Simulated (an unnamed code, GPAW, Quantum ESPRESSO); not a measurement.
# Ba2BiSb2: valence-band photoemission

What would valence photoemission of Ba2BiSb2 look like, and what sets its shape?

Method: DFT, PBE, plane-wave PAW, default files, scalar-relativistic, in the first sound run; inputs show where later runs differ, in the unnamed code, Quantum ESPRESSO 7.5 and GPAW 26.7.0.

## (1) The starting structure

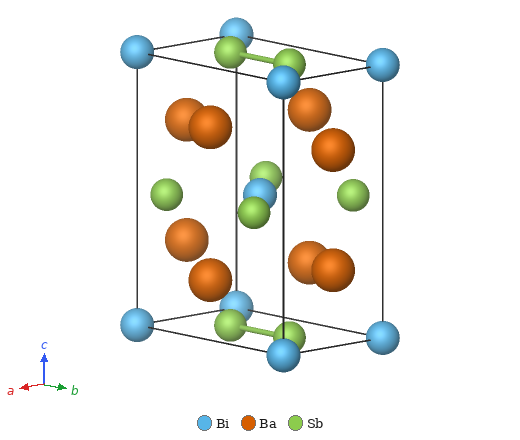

The starting structure, seen from a free direction (bismuth blue, barium orange, antimony green). This picture shows the conventional cell, with its axes. Some periodic images of atoms are drawn too.

Coordinates:

```cif
data_structure
_symmetry_space_group_name_H-M 'P 1'
_symmetry_Int_Tables_number 1
_cell_length_a 6.7115
_cell_length_b 6.7115
_cell_length_c 6.7115
_cell_angle_alpha 138.071
_cell_angle_beta 110.118
_cell_angle_gamma 84.956
_cell_volume 182.76
loop_
_atom_site_label
_atom_site_type_symbol
_atom_site_fract_x
_atom_site_fract_y
_atom_site_fract_z
_atom_site_occupancy
Bi1 Bi 0.00000 0.00000 0.00000 1
Ba2 Ba 0.27979 0.77979 0.50000 1
Ba3 Ba 0.72021 0.22021 0.50000 1
Sb4 Sb 0.29840 0.50000 0.79840 1
Sb5 Sb 0.70160 0.50000 0.20160 1
```

## (2) The base run

First the ground state, then the DOS by atom and shell, which the cross sections turn into spectra. The DOS is taken on a denser mesh than the density.

The input, input.yaml:

```yaml
crystal:
  lattice:
    - [-2.4013, 3.8439, 4.95]
    - [2.4013, -3.8439, 4.95]
    - [2.4013, 3.8439, -4.95]
  atoms:
    - { symbol: Bi, position: [0.0, 0.0, 0.0] }
    - { symbol: Ba, position: [0.27979, 0.77979, 0.5] }
    - { symbol: Ba, position: [0.72021, 0.22021, 0.5] }
    - { symbol: Sb, position: [0.2984, 0.5, 0.7984] }
    - { symbol: Sb, position: [0.7016, 0.5, 0.2016] }
kpoints:
  mp_grid: { grid: [8, 8, 8] }
  band_path:
    path:
      - [[0.0, 0.0, 0.0], [0.5, 0.5, -0.5], [0.308833, 0.691167, -0.308833]]
      - [[-0.308833, 0.308833, 0.308833], [0.0, 0.0, 0.0], [0.400756, -0.400756, 0.400756]]
      - [[0.599244, 0.400756, -0.400756], [0.5, 0.5, -0.5]]
      - [[0.0, 0.0, 0.0], [0.0, 0.5, 0.0], [0.25, 0.25, 0.25], [0.5, 0.0, 0.0], [0.0, 0.0, 0.0]]
    npoints: 10
scf:
  occupations: { method: fermi_dirac, width: 0.05 }
  n_extra_bands: 14
hamiltonian:
  xc: pbe
  pseudopotentials: { kind: paw }
output:
  forces: true
  stress: true
  dos:
    projected: true
    de: 0.05
    e_range: [-36, 12]
    nscf_kmesh: { grid: [14, 14, 14] }
  fatbands: true
  write_density: true
  write_potential: true
  elf: true
  volumetric_format: npy
```

Started as:

```
$ dft run input.yaml --threads 4 --pin off --max-ram 8192MiB --backend cpu --events-out ev --progress --plain --runs-dir out
```

Numbers of over 12 decimals in the logs are rounded to 6 here.

The program printed:

```text
scf.n_extra_bands = 14 over 33 filled bands (N_el = 65.0): the run solves 47 bands
Engine: dft, aarch64-unknown-linux-gnu
Pseudopotentials: kind: paw
Pseudopotential: Bi, paw, valence charge 15, recommended cutoff 420 eV (normal), Bi.paw
Pseudopotential: Ba, paw, valence charge 10, recommended cutoff 420 eV (normal), Ba.paw
Pseudopotential: Sb, paw, valence charge 15, recommended cutoff 420 eV (normal), Sb.paw
Functional definition: PBE
  parameter kappa = 0.804
  parameter beta = 0.066725
  exchange = pbe_x(kappa = kappa, mu = beta*pi^2/3)
  correlation = pbe_c(beta = beta)
Crystal: 5 atoms, lattice volume = 182.761 Å³
Basis set: ecut = 420 eV, 3545 PW (Γ), exchange–correlation on 90×90×90 points (8 copies of the dense FFT grid, shifted against one another)
Bands: 47, of which v1, the nominal top of the filled ones, is band 33 counted from 1 (32 counted from 0)
Symmetry: 8 space group operations
Space group: Immm (ITA 71), of the structure as read, at distance tolerance 5.7e-5 Å
k-points: 95 of 512
Non-local potential: Bi, projectors of the file, l = 0: 2, l = 1: 2, l = 2: 2, l = 3: 2
Non-local potential: Ba, projectors of the file, l = 0: 3, l = 1: 2, l = 2: 2, l = 3: 2
Non-local potential: Sb, projectors of the file, l = 0: 2, l = 1: 2, l = 2: 2, l = 3: 2
PAW form: soft (Blöchl's): semilocal exchange-correlation on the pseudo side does not see the compensation charge
PAW one-centre angular grid: Bi, 590 points (default); XC on 64 Gauss nodes
PAW one-centre angular grid: Ba, 194 points (default); XC on 64 Gauss nodes
PAW one-centre angular grid: Sb, 590 points (default); XC on 64 Gauss nodes
Initial density: superposition of atomic densities (neutral atoms: chi_scale 0, normalization atom), corrected by the library's trained network
Initial wavefunctions: pseudopotential atomic-orbital guess
Functional: x = pbe(κ = 0.804, μ = 0.219515), c = pbe(β = 0.066725)
SCF iter   1: F=—  HF=-37268.882767 eV  |F-HF|=—  |Δ(HF+E_count)|=         —  Δρ=1.54e-3  dr2=5.30e-3  ethr=1.77e-3  ⟨swp⟩=9.2  Hψ=23532  notcnv=0  defer=151
preconditioner: auto → Kerker (q_TF=auto, 2.296 Å⁻¹)  [metal: Δε(μ)=0.013 eV  Ē_g=11.304 eV  σ=0.050 eV  W_gap=0.07  n_scr=40 (ndim 8)  ℏωp=15.3 eV  f_vac=0.000  D(μ)=2.39/eV (n_scr^D=10)]
SCF iter   2: F=—  HF=-37268.883087 eV  |F-HF|=—  |Δ(HF+E_count)|=   3.20e-4  Δρ=1.04e-3  dr2=2.73e-3  ethr=8.16e-6  ⟨swp⟩=2.1  Hψ=8001  notcnv=0  defer=321
SCF iter   3: F=—  HF=-37268.883274 eV  |F-HF|=—  |Δ(HF+E_count)|=   1.87e-4  Δρ=4.05e-4  dr2=4.55e-4  ethr=4.20e-6  ⟨swp⟩=2.6  Hψ=6973  notcnv=0  defer=321
SCF iter   4: F=—  HF=-37268.883264 eV  |F-HF|=—  |Δ(HF+E_count)|=   1.04e-5  Δρ=1.59e-4  dr2=6.29e-5  ethr=7.00e-7  ⟨swp⟩=2.0  Hψ=4655  notcnv=0  defer=321
SCF iter   5: F=—  HF=-37268.883215 eV  |F-HF|=—  |Δ(HF+E_count)|=   4.91e-5  Δρ=4.78e-5  dr2=8.66e-6  ethr=9.68e-8  ⟨swp⟩=2.0  Hψ=5757  notcnv=0  defer=321
SCF iter   6: F=—  HF=-37268.883215 eV  |F-HF|=—  |Δ(HF+E_count)|=   5.31e-7  Δρ=1.39e-5  dr2=7.22e-7  ethr=1.33e-8  ⟨swp⟩=2.0  Hψ=6882  notcnv=0  defer=321
SCF iter   7: F=-37268.883215 eV  HF=-37268.883215 eV  |F-HF|=2.48e-9  |Δ(HF+E_count)|=   2.52e-8  Δρ=4.60e-6  dr2=9.27e-8  ethr=1.54e-10  ⟨swp⟩=15.6  Hψ=40659  notcnv=0
SCF 1 converged in 7 iterations: F = -37268.883215 eV  dr2 = 9.27e-8
  greatest PAW one-centre occupation: 0.996 electrons in one spin orbital (limit 2), on the Sb atom at site 4 (counted from 0), in its partial waves of l = 2
NSCF: frozen V_eff on 94 k-points
NSCF: frozen V_eff on 428 k-points
SCF converged after 7 iterations
Free energy (F): -37268.883215 eV
Harris-Foulkes:  -37268.883215 eV  (|F-HF|=2.48e-9)
Internal energy: -37268.864376 eV  (E = F + TS)
E sigma→0 (E₀):  -37268.873796 eV
Entropy (-TS):   -0.018839 eV (-3.768 meV/atom)
Fermi energy:    9.171177 eV
--- Per-component energies (eV) ---
  E_band       = -544.835096
  E_kinetic    = 1055.604928
  E_local      = -5805.698796  (includes V_loc(G=0)·N_el)
  E_nonlocal   = 1398.235297
  E_hartree    = 2383.097424
  E_xc         = -765.735301
  E_vxc        = -610.077059  (∫ρ·V_xc dr)
  E_paw        = -30266.903478  (= ΣΔE_a)
  E_vpaw       = -1349.090833  (= ΣTr[D̂ρ^β])
  E_aug_tail   = -0.000440  (compensation charges beyond the density's cutoff)
  E_ewald      = -5267.464011
  E_smearing   = -0.018839  (= −TS)
  E_closure    = 0.000000  (closes the sum)
  Σ components = -37268.883215   (vs F -37268.883215, Δ=0.00e0)
--- Forces (eV/Å), atoms counted from 1 ---
  atom   1  Bi     0.00000000     0.00000000     0.00000000
  atom   2  Ba     0.00000000     0.00000000     0.03580447
  atom   3  Ba     0.00000000     0.00000000    -0.03580447
  atom   4  Sb     0.00000000    -0.05285508     0.00000000
  atom   5  Sb     0.00000000     0.05285508     0.00000000
  max |Σ_I F_I| component: 1.39e-17 eV/Å
--- Stress (GPa, compression-positive) ---
        0.836502       0.000000       0.000000
        0.000000       0.257046       0.000000
        0.000000       0.000000       1.752831
  P = ⅓ Tr σ = 0.9488 GPa (9.488 kbar)
--- Band table (eV; the first three rows and the last of 95) ---
  k-point 0: bands = [... 29 lower, 7.6581, 8.4140, 8.4174, 8.5101, 9.5283, 10.3063, 11.6358, 11.6549, ... 10 higher]
  k-point 1: bands = [... 29 lower, 7.6213, 7.8113, 8.4083, 9.2029, 9.8085, 10.3040, 11.5331, 11.8672, ... 10 higher]
  k-point 2: bands = [... 29 lower, 7.5671, 7.9556, 8.2998, 8.5805, 10.4510, 10.9977, 11.7288, 12.1288, ... 10 higher]
  k-point 94: bands = [... 29 lower, 7.9880, 8.7398, 9.0057, 9.1501, 9.4390, 10.2533, 10.3930, 11.2362, ... 10 higher]
```

Elapsed: 78 s, on 4 threads of Arm Neoverse V2, shared host; peak memory 2 GiB; 5.1 min of CPU time.

The column dr2 measures how far the density is from self-consistency, as an energy; F and HF (Harris–Foulkes) agree once it is small.

This step gave:

| Property | Result |
| --- | --- |
| free energy | -37268.8832 eV |
| energy at zero smearing | -37268.8738 eV |
| smearing term TS | 0.01884 eV |
| Fermi energy | 9.171 eV |
| symmetry operations | 8 |
| pressure | 0.9488 GPa |
| zero of energy | Fermi level |
| share of occupied states in no projected shell | 0.0125 of the occupied states in the window |
| DOS at the Fermi level | 2.313 states/eV/cell |

The electronic bands at the labelled points (eV, zero at the Fermi level; # counts the bands kept):

```
     point     #6     #7     #8     #9    #10   #11   #12   #13
         Γ  -1.76  -1.50  -0.74  -0.74  -0.64  0.37  1.15  2.48
         X  -2.11  -1.17  -0.41  -0.15   0.00  0.28  1.10  1.24
        F2  -2.27  -1.59  -1.23  -1.12   1.06  1.64  2.05  2.18
jump to Σ0  -2.27  -1.59  -1.23  -1.12   1.06  1.64  2.05  2.18
         Γ  -1.76  -1.50  -0.74  -0.74  -0.64  0.37  1.15  2.48
        Y0  -2.07  -1.25  -0.86  -0.42   0.33  0.82  1.14  1.49
jump to U0  -2.07  -1.25  -0.86  -0.42   0.33  0.82  1.14  1.49
         X  -2.11  -1.17  -0.41  -0.15   0.00  0.28  1.10  1.24
 jump to Γ  -1.76  -1.50  -0.74  -0.74  -0.64  0.37  1.15  2.48
         R  -2.15  -1.48  -1.37  -1.23   1.18  1.67  2.23  2.56
         W  -2.08  -1.68  -1.33  -1.15  -0.70  0.61  1.21  3.26
         S  -2.15  -2.06  -1.37  -0.14   0.33  0.92  1.54  1.83
         Γ  -1.76  -1.50  -0.74  -0.74  -0.64  0.37  1.15  2.48
```

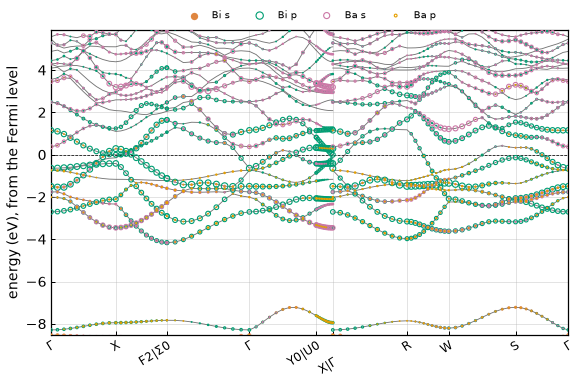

Electronic bands along the path; dots are coloured as in the legend, and their area grows with the weight.

The DOS has structure finer than the step of the table below, so its rows give means over 2.5 eV, whole bins alone (the curve runs from -29.9 to 4.97 eV). Peaks (eV: height): total -28.43: 80, -27.82: 40, -22.62: 40, -22.43: 60; Sb 5p -3.12: 2.82, -1.52: 5.42, -1.12: 4.69; Bi 6p -3.12: 1.55, -2.12: 1.04, -1.52: 2.02, 0.97: 0.951; Sb 5s -9.12: 4.72, -7.92: 4.35; Bi 6s -10.62: 3.10, -10.43: 3.45.

* holds the states left over by the projection beside any projected weight of its own. Table of DOS by E, zero at the Fermi level; means over each step; 7 of 12 lines; values in states/eV/cell:

```
E (eV)   total    Sb 5p    Bi 6p    Sb 5s   Bi 6s   Ba 5d*    Ba 6s
 -27.5    9.60   0.0243  0.00967   8.3e-4  3.0e-4        0   0.0128
 -25.0       0        0        0        0       0        0        0
 -22.5    4.00  0.00138   1.3e-5   4.3e-4  3.8e-5        0   3.7e-4
 -20.0       0        0        0        0       0        0        0
 -17.5       0        0        0        0       0        0        0
 -15.0       0        0        0        0       0        0        0
 -12.5    4.80   0.0775   0.0289   0.0437  0.0298        0   0.0278
 -10.0    1.53   0.0671   0.0298    0.609   0.627  0.00429   0.0938
  -7.5   0.873   0.0325   0.0466    0.693  0.0624  0.00539   0.0177
  -5.0  0.0956   0.0581   0.0274  0.00128  2.9e-4  0.00144  0.00551
  -2.5    3.53     2.07    0.947   0.0675  0.0297    0.134    0.212
   0.0    2.52     1.29    0.623   0.0649  0.0226    0.455   0.0463
   2.5    4.71    0.582    0.428   0.0748  0.0166     3.21    0.387
```

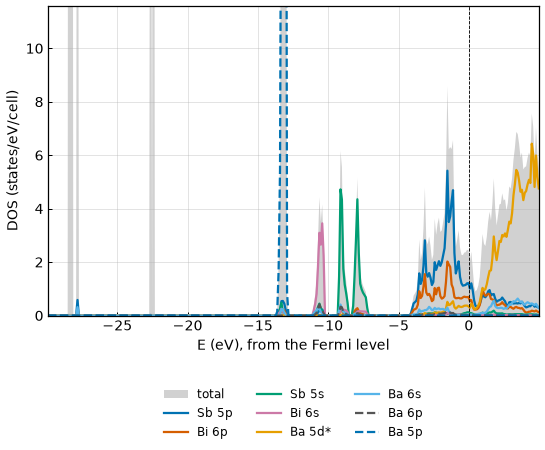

DOS against E. The peaks of deep states run off the scale.

Simulated valence spectra by photon energy, shown to 13 eV, since a deeper line would dwarf them at some energies; the 100 % can be that line's tail at the edge; this run's widths, added to any smearing of the DOS itself: Gaussian 0.35 eV, Lorentzian 0.2 eV plus 0.05 an eV of depth. Table of intensity by binding energy, zero at the Fermi level; values in % of the maximum within 13 eV:

```
binding energy (eV)  21.2 eV  100 eV  1486.7 eV  5950 eV  9251.7 eV
                 -1     2.01    3.00       1.08    0.942      0.964
                  0     26.2    10.9       7.09     7.34       7.90
                  1     76.0    25.1       20.2     20.5       21.5
                  2     61.2    23.8       17.2     18.5       19.8
                  3     48.3    20.1       13.5     15.1       16.4
                  4     13.0    8.32       4.43     4.68       5.02
                  5     2.02    5.41       1.85     1.76       1.88
                  6     1.11    6.54       2.13     2.15       2.38
                  7     1.56    13.8       4.75     5.87       7.08
                  8     4.83    40.8       14.5     19.7       24.4
                  9     4.67    41.5       15.2     20.5       25.3
                 10     4.19    18.8       8.97     12.1       15.0
                 11     4.59    20.6       11.6     14.9       18.0
                 12        -    25.4       19.0     19.1       19.5
```

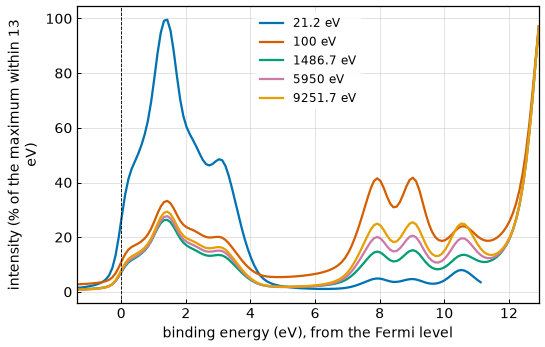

Intensity against binding energy.

Maxima picked by a test of local sharpness, so broad peaks and shoulders can be missing; peaks within 0.45 eV of a curve's cut are left out. Valence peaks, by row:

```
photon energy (eV)  binding energy (eV)  height (% of the maximum within 13 eV)  main shell  its share (%)
              21.2                10.55                                   7.999       Bi 6s           77.3
              21.2                    9                                   4.692       Bi 6p          37.12
              21.2                 7.95                                   4.903       Bi 6p          50.02
              21.2                 3.05                                    48.6       Sb 5p          54.19
              21.2                  1.4                                     100       Sb 5p          57.13
               100                28.35                                    1502       Sb 4d          95.72
               100                 22.5                                    1183       Bi 5d          97.47
               100                13.15                                   112.4       Ba 5p          87.05
               100                 10.6                                   24.04       Bi 6s          32.28
               100                    9                                   41.78       Sb 5s          76.39
               100                 7.95                                   41.54       Sb 5s          80.41
               100                  1.4                                   33.32       Sb 5p          47.54
              1487                 28.3                                   332.7       Sb 4d          93.22
              1487                 22.5                                   182.7       Bi 5d          96.17
              1487                13.15                                   113.1       Ba 5p          96.43
              1487                 10.6                                   13.59       Bi 6s          47.06
              1487                    9                                   15.25       Sb 5s          70.85
              1487                  7.9                                   14.73       Sb 5s          76.84
              1487                  1.4                                   26.45       Sb 5p          68.19
              5950                 28.2                                   107.6       Sb 4d          67.92
              5950                 22.5                                     155       Bi 5d          98.29
              5950                13.15                                   113.2       Ba 5p          96.44
              5950                10.55                                   19.66       Bi 6s          62.95
              5950                    9                                   20.59       Sb 5s           75.1
              5950                  7.9                                    20.1       Sb 5s           80.6
              5950                 3.05                                   15.11       Sb 5p          48.57
              5950                  1.4                                   27.77       Sb 5p          57.33
              9252                 28.1                                   88.38       Ba 5s           50.1
              9252                 22.5                                   130.9       Bi 5d          98.23
              9252                13.15                                   113.2       Ba 5p          96.01
              9252                10.55                                   25.09       Bi 6s          68.74
              9252                    9                                   25.49       Sb 5s          76.65
              9252                  7.9                                   24.97       Sb 5s          81.97
              9252                    3                                   16.38       Sb 5p          42.38
              9252                  1.4                                   29.39       Sb 5p          51.35
```

Window up to 5.0 eV. Shell moments, by row:

```
element  shell  occupied states an atom  centre of occupied part (eV)  rms width of occupied part (eV)  centre up to the window's top (eV)  rms width up to the window's top (eV)
     Bi     6s                    1.915                        -9.832                            2.355                              -9.424                                  3.188
     Bi     6p                    3.645                        -2.637                            3.114                              -1.052                                  3.418
     Bi     5d                    9.998                        -22.49                           0.3942                              -22.49                                 0.4772
     Ba     5s                    1.943                        -27.85                          0.04498                              -27.85                                0.04498
     Ba     6s                   0.4825                        -6.112                             5.69                             -0.3518                                  5.763
     Ba     5p                    5.737                        -13.17                           0.1877                              -13.17                                 0.1877
     Ba     6p                   0.2414                         -6.38                            3.954                               -5.83                                  4.387
     Sb     5s                    1.808                        -8.209                            2.157                               -7.37                                   3.52
     Sb     5p                    4.104                        -2.511                            3.219                              -1.338                                  3.509
     Sb     4d                    9.998                        -28.34                           0.3338                              -28.34                                 0.4631
     Ba    5d*                   0.4056                        -1.425                            1.512                               3.132                                  1.557
```

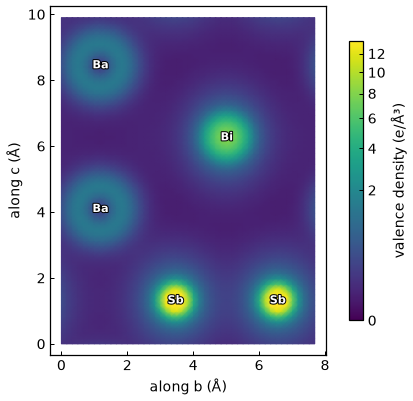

Valence density in the bc plane of the conventional cell at fractional x = 0.000, with atoms of Bi and Ba and Sb within 0.2 Å of it. It is the smooth field of the valence electrons, not physical close to the nuclei. The map starts off the cell's origin, so that atoms lie inside it. The colour scale is stretched toward low values.

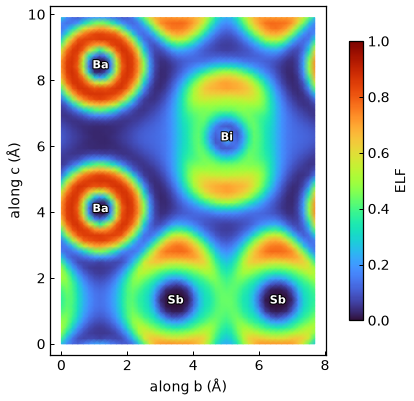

ELF in the bc plane of the conventional cell at fractional x = 0.000, with atoms of Bi and Ba and Sb within 0.2 Å of it. It is the smooth field of the valence electrons, not physical close to the nuclei. The map starts off the cell's origin, so that atoms lie inside it.

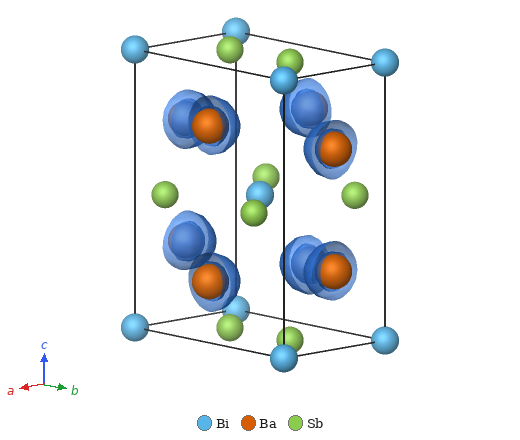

Surface of ELF = 0.8.

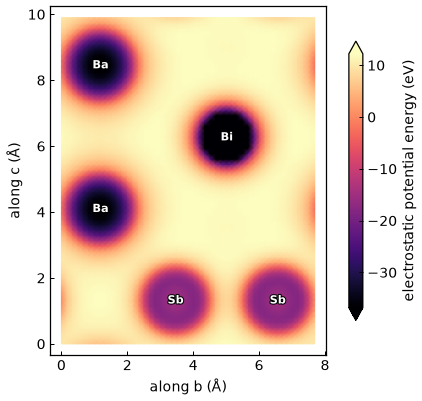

Electrostatic potential energy in the bc plane of the conventional cell at fractional x = 0.000, with atoms of Bi and Ba and Sb within 0.2 Å of it. With pseudopotentials it is smooth inside the atoms' cores, unlike the true potential. The map starts off the cell's origin, so that atoms lie inside it.

The spectra weight each projected shell by its atomic cross section (Dirac–Hartree–Slater) and angular factor, for linear light with the analyser at 30° from the polarisation. Broadening, on top of any smearing of the DOS itself: a Gaussian of 0.35 eV and a Lorentzian of 0.2 eV plus 0.05 times the binding energy (full widths), Fermi edge at 20 K. Curves are cut 10 eV under the photon energy, above any shell that the free atom's threshold puts out of reach, or at the lower edge of the window: 11.2 eV at 21.2 eV, 29.9 eV at 100 eV, 29.9 eV at 1486.7 eV, 29.9 eV at 5950 eV and 29.9 eV at 9251.7 eV. A star in tables and legends marks shells that hold the states left over by the projection (1.2 % of the filled ones), a stand-in for orbitals that the files don't project on. Dipole terms alone, which is rough above 3 keV; no background, satellites or final-state effects.

Share of each shell in the spectrum's area (%), by photon energy:

```
 shell  21.2 eV  100 eV  1486.7 eV  5950 eV  9251.7 eV
 Bi 6s      4.2     0.2        0.8      2.5        3.8
 Bi 6p     33.9     0.4        0.9      2.7        3.7
 Bi 5d      0.0    37.6       25.2     35.9       33.1
 Ba 5s      0.0     2.4        4.2     10.1       14.2
 Ba 5p      0.0     2.3       11.3     18.5       20.1
 Sb 5s      0.1     1.4        2.0      4.8        6.6
 Sb 5p     52.3     0.6        2.9      4.3        4.4
 Sb 4d      0.0    55.0       52.3     20.8       13.6
Ba 5d*      9.1     0.0        0.2      0.1        0.1
```

At the Fermi level the DOS is 2.31 states/eV a cell.

(Continued in part 2 of 7.)

[Logs are printed without paths, hosts, clocks, repeated set-up lines and the standing remarks that a program may print on its own settings, such as how far it seeks lower states.]

[Hosts, paths, dates, database ids (printed as entryN), source tags and the programs' standing remarks are cut or masked in the printed files.]

[Maps of the electrostatic potential energy from the unnamed code leave out the sawtooth potential of an applied field or a dipole correction, so their vacuum need not be flat; work functions include it.]

[Peak lists hold at most the 14 tallest peaks of each spectrum; further lines can be left out.]
